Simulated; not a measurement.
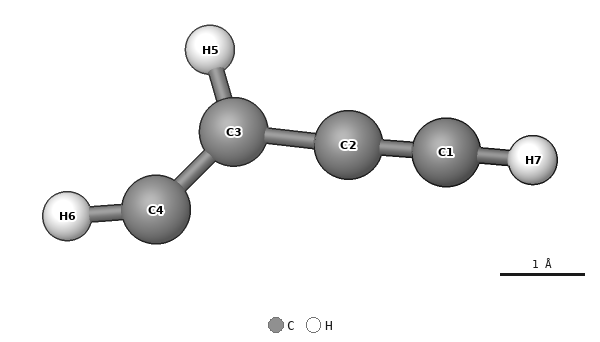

Figure 1. The input geometry (ball-and-stick view, seen at an oblique angle; atoms are numbered from 1 in the order of the input).

## Single-point calculation, with input and output: C4H3

- system: C4H3, multiplicity 2
- method: UHF-CCSD(T), frozen core/def2-TZVPP

The geometry comes from this level: PBE0-D4/def2-TZVP.

## Log
```
Functional definition: HF
  name "HF"
  cite "Fock, Z. Phys. 61, 126 (1930) doi:10.1007/BF01340294"
  parent pbe
  exchange = exact_x
  correlation = 0
these checks for a lower state are left out or cut short: cluster_reference
1002 factors; integrals over basis functions are off by at most 8.5e-4 eV
mean field evaluation 1: about -4163.6818 eV, gradient 2.0e1 eV
mean field evaluation 2: about -4163.6911 eV, gradient 2.0e1 eV
mean field evaluation 4: about -4166.4786 eV, gradient 2.9e0 eV
mean field evaluation 8: about -4166.6188 eV, gradient 7.1e-1 eV
mean field evaluation 16: about -4166.7777 eV, gradient 8.3e-2 eV
mean field evaluation 32: about -4164.0512 eV, gradient 2.4e-1 eV
mean field -4166.77795673 eV, -153.1262655662 hartree, gradient 5.2e-6 eV, S^2 1.179663; 3 other end points of the search recorded, 0 dependent functions left out
4 core orbitals not correlated: weight in the atoms' cores, before any rotation towards them, 1.000 or more for the frozen orbitals, at most 0.000 for the correlated occupied ones
reference -4166.77795673 eV, -153.1262655662 hartree; 10, 9 occupied and 152, 153 virtual orbitals, 1002 factors
second order -15.02649626 eV of doubles, -0.00000000 eV of singles
cycle   1  -15.35260421 eV  change   -3.3e-1 eV  update   1.2e-1
cycle   2  -15.93201151 eV  change   -5.8e-1 eV  update   5.3e-2
cycle   3  -16.18539840 eV  change   -2.5e-1 eV  update   4.2e-2
cycle   4  -16.24883484 eV  change   -6.3e-2 eV  update   2.2e-2
cycle   5  -16.26561110 eV  change   -1.7e-2 eV  update   1.0e-2
cycle   6  -16.27044175 eV  change   -4.8e-3 eV  update   4.1e-3
cycle   7  -16.27287875 eV  change   -2.4e-3 eV  update   1.7e-3
cycle   8  -16.27337294 eV  change   -4.9e-4 eV  update   7.5e-4
cycle   9  -16.27343362 eV  change   -6.1e-5 eV  update   3.6e-4
cycle  10  -16.27364563 eV  change   -2.1e-4 eV  update   1.6e-4
cycle  11  -16.27371494 eV  change   -6.9e-5 eV  update   6.9e-5
cycle  12  -16.27371309 eV  change    1.9e-6 eV  update   3.2e-5
cycle  13  -16.27372354 eV  change   -1.0e-5 eV  update   1.4e-5
```

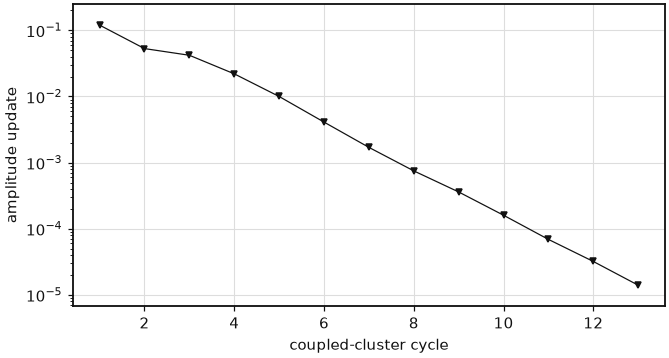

Figure 2. Convergence of the coupled-cluster equations: amplitude update against the coupled-cluster cycle. The residual falls at every step.

```
perturbative correction -0.85639801 eV, -0.0314720464 hartree
Total energy: -4183.90807828 eV, -153.7557859222 hartree
Checks for a lower state left out: cluster_reference
```

The run was set up as follows.

## Input
```yaml
crystal:
  periodic: [false, false, false]
  atoms:
    - {symbol: C, position_ang: [0.131987, -2.167325, 1.325653]}
    - {symbol: C, position_ang: [0.261702, -1.108638, 0.771075]}
    - {symbol: C, position_ang: [0.467123, 0.140545, 0.130270]}
    - {symbol: C, position_ang: [-0.458223, 0.833320, -0.494132]}
    - {symbol: H, position_ang: [1.485845, 0.539710, 0.172223]}
    - {symbol: H, position_ang: [-0.505234, 1.770733, -1.027117]}
    - {symbol: H, position_ang: [0.004699, -3.104569, 1.813384]}
basis:
  gaussian: {orbitals: def2-TZVPP}
magnetization: {spin_polarized: true, initial_magnetization: 1}
correlation: {method: ccsd_t}
scf: {omitted_lower_state_checks: [cluster_reference]}
```

Launched with:
```bash
dft run in.yaml --threads 2 --pin off --events-out ev --progress --plain --max-ram 4352MiB
```

## Results in brief

```json
{"quantity": "outcome", "value": "converged"}
{"quantity": "total energy", "value": "−4183.9081 eV"}
{"quantity": "mean-field energy", "value": "−4166.7780 eV"}
{"quantity": "CCSD correlation", "value": "−16.2737 eV"}
{"quantity": "(T) correction", "value": "−0.8564 eV"}
{"quantity": "T1 diagnostic", "value": "0.049"}
{"quantity": "⟨S²⟩", "value": "1.180"}
{"quantity": "SCF solution under orbital rotations", "value": "stable"}
{"quantity": "hardware", "value": "2 threads of Intel Xeon @ 2.50GHz, 11 GiB of memory available, shared host"}
{"quantity": "wall time", "value": "1.8 min (CPU time 3.5 min)"}
{"quantity": "peak memory", "value": "3.4 GiB"}
```

## Notes

⟨S²⟩ is 1.18 against 0.75 for a pure state: the solution is spin-contaminated.
